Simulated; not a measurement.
# TaC: Eliashberg function

TaC in the cubic space group Fm3̄m, a = 4.476 Å. Computed with PBE: phonons by linear response on 6 × 6 × 6 wavevectors and couplings interpolated to a 40 × 40 × 40 mesh, at the computed lattice constants.

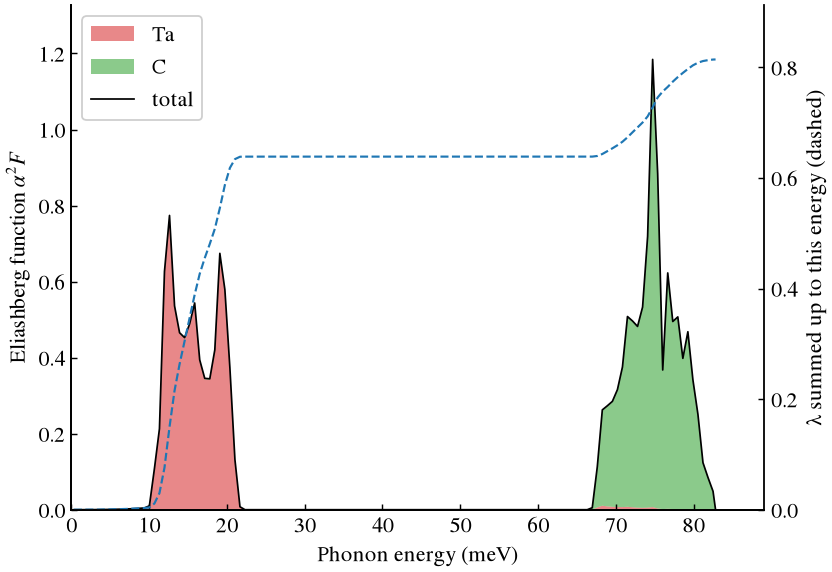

α²F counts the phonons at each energy, weighted by how strongly they scatter electrons at the Fermi level; λ is twice the integral of α²F(ω)/ω. The dashed line ends at λ = 0.81. Half of it comes from phonons under 16.2 meV, although α²F peaks at 74.7 meV: each phonon counts with one over its energy. Ta accounts for 78 % of λ. The logarithmic mean of the phonon energies, weighted by the coupling, is 21.1 meV. With μ* = 0.1 for the Coulomb repulsion the Allen–Dynes formula turns these numbers into a superconducting transition near 12 K, an estimate that depends strongly on λ and μ*. Halving the mesh of the coupling within this run changes λ by 2 %, so it is settled no better than that.

Spin–orbit coupling is left out; with Ta in the crystal it can change these values noticeably.

Cost of the run (DFPT phonons and electron-phonon coupling, PBE, TaC, 2 atoms, k-mesh 24×24×24, cutoff 420 eV, q-mesh 6×6×6, dense mesh 40×40×40): 3.2 min of wall time on 1 × NVIDIA GB200 (shared by up to 2 runs) with 16 threads of Arm Neoverse V2, shared host.
